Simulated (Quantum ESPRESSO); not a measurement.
# Phonon dispersion of Rh

Rhodium (Rh), cubic, space group Fm3̄m (No. 225), a = 3.832 Å. Frequencies computed with PBE in Quantum ESPRESSO by linear response on a 4 × 4 × 4 mesh of wavevectors (a plane-wave cutoff of 1197 eV and 16 × 16 × 16 k-points), at the computed lattice constants. The density of states is smoothed a little.

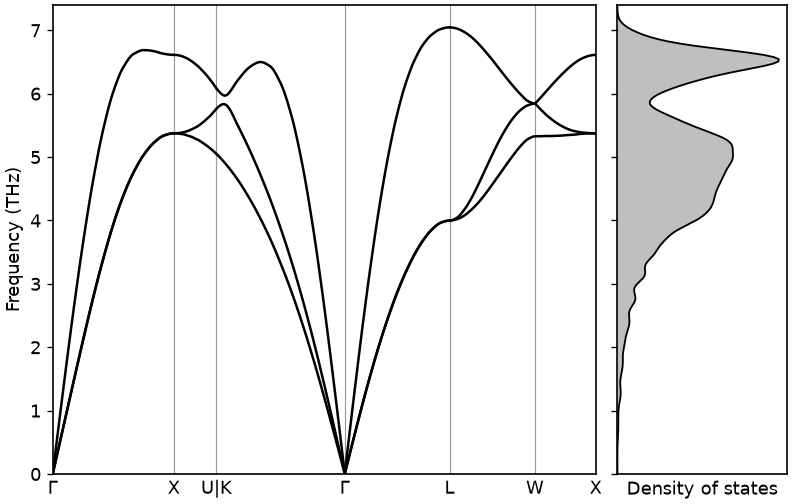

One atom in the primitive cell leaves just the three acoustic branches. The highest frequency on these lines is 7.05 THz, at L. Along Γ–X, for example, the two lowest branches coincide: they are the transverse acoustic pair, which reaches 5.37 THz at X. With these modes the heat capacity at 300 K is 94 % of the Dulong–Petit value.

```
point  frequencies (THz)
    Γ          0.00 (3×)
    X    5.37 (2×), 6.61
 U, K   5.05, 5.76, 6.08
    L    4.00 (2×), 7.05
    W    5.33, 5.84 (2×)
```

Measured cost of this study's runs, whether or not they are used above (PBE, Rh, 1 atom, k-mesh 16×16×16, cutoff 88 Ry, q-mesh 4×4×4), on shared hosts:

| program | run | hardware | wall time |
| --- | --- | --- | --- |
| Quantum ESPRESSO's ph.x | phonons by linear response | 4 MPI ranks of Arm Neoverse V2 | 43 min |
| Quantum ESPRESSO's matdyn.x | phonon dispersion | 1 thread of Arm Neoverse V2 | 0.47 s |

Each time is that of one step. Some steps read the files of earlier runs, which need not all be listed here.

[This study's Quantum ESPRESSO runs used version 7.5.]
